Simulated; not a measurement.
Consider Ta.

Input

```
crystal:
  lattice:
    - [-1.6175709496, 1.6175709496, 1.6175709496]
    - [1.6175709496, -1.6175709496, 1.6175709496]
    - [1.6175709496, 1.6175709496, -1.6175709496]
  atoms:
    - { symbol: Ta, position: [0.0, 0.0, 0.0] }
hamiltonian:
  xc: pbe
  pseudopotentials: { kind: paw, level: accurate }
kpoints:
  mp_grid: { grid: [11, 11, 11] }
scf:
  occupations: { method: fermi_dirac, width: 0.05 }
output:
  forces: true
  stress: true
  eigenvalues: true
  write_density: true
  write_potential: true
  elf: true
  volumetric_format: npy
```

Run with:

```sh
dft run input.yaml --threads 2 --pin off --max-ram 5632MiB --backend cpu --events-out ev --progress --plain --runs-dir out
```

Below, planes, directions and counts refer to the conventional cell (a = 3.24 Å, b = 3.24 Å, c = 3.24 Å, α = 90.00°, β = 90.00°, γ = 90.00°).

Space group Im-3m; computed pressure about 17 GPa in this cell.

These are results of an electronic-structure code, Kohn-Sham DFT of a periodic cell, PBE, built-in PAW earlier set, not measurements.

What will maps of the valence pseudo-density and electron localisation function show?

Answer. Ta–Ta (2.80 Å): the density is about 0.34 e/Å³ at the midpoint; the ELF is about 0.25 at the midpoint; no shared electron pair shows on this line.

Metal or insulator at this level of theory?

Answer. It is metallic or semimetallic at this level of theory: no gap opens.

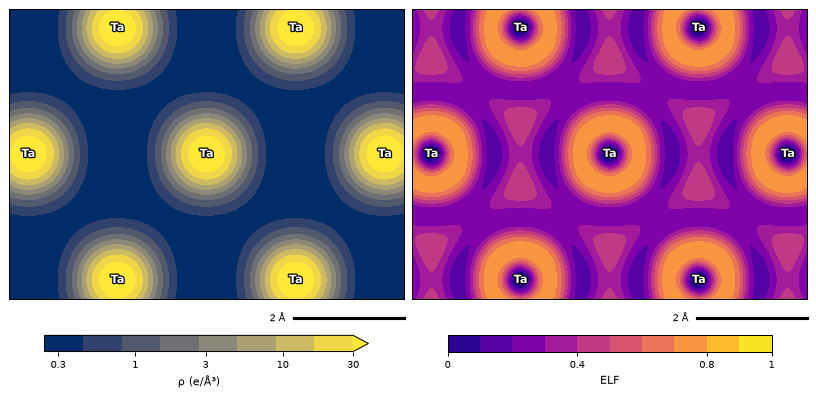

Computed valence pseudo-density and electron localisation function on the (101̄) plane of the conventional cell, in this order. 

Core electrons are frozen (PAW), and the valence fields are smoothed inside the atomic spheres.

The PBE single point behind this took 1.1 s of wall time on 2 threads of Arm Neoverse V2, with a peak memory of 0.29 GiB. The host was shared, and the program was a development build.
